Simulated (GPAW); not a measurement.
# TiAs: near-edge structure at the Ti K edge

TiAs in the hexagonal space group P6₃/mmc, with a = 3.680 Å and c = 6.024 Å. The absorbing Ti atom has six As at 2.60 Å and two Ti at 3.01 Å as nearest neighbours. GPAW gave the spectrum, with LDA and dipole transitions into the empty bands. One of the 12 atoms of the repeated cell carries a core hole, and the excited electron sits in the lowest empty state. The lines are broadened by a Gaussian of 0.94 eV full width that widens to 3.5 eV at 25 eV.

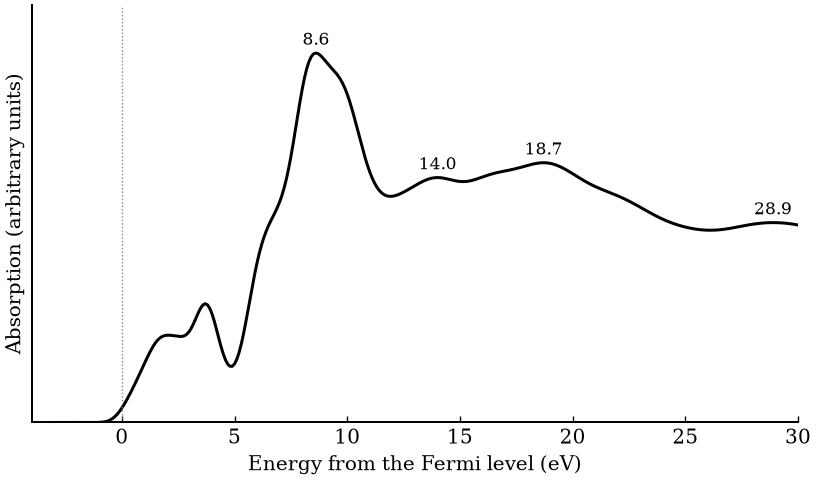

A K edge shows transitions from the 1s level into empty p states on the absorbing atom. The curve peaks 8.6 eV above the Fermi level, with others at 3.7 eV, 14.0 eV, 18.7 eV and 28.9 eV (32 %, 66 %, 70 % and 54 % of its height). The weak maximum at 3.7 eV lies ahead of the main rise: p character mixed into the empty Ti 3d bands. It climbs through half its greatest height at 6.3 eV. Quadrupole transitions into the 3d states, which add to the pre-edge, are left out. The cell is small for a core hole: its images are 6.4 Å away. The cell comes from a calculation, not from diffraction.

Run times and hardware (GPAW, LDA, TiAs, cutoff 430 eV), all on 4 MPI ranks of Intel Xeon Platinum 8488C (Sapphire Rapids), shared host:

| run | atoms | k-mesh | spectrum's k-mesh | empty bands | core hole | wall time |
| --- | --- | --- | --- | --- | --- | --- |
| SCF | 4 | 8×8×4 | – | – | – | 17 s |
| core-level spectrum | 12 | 5×5×5 | 5×5×5 | 159 | XCH | 5.6 min |
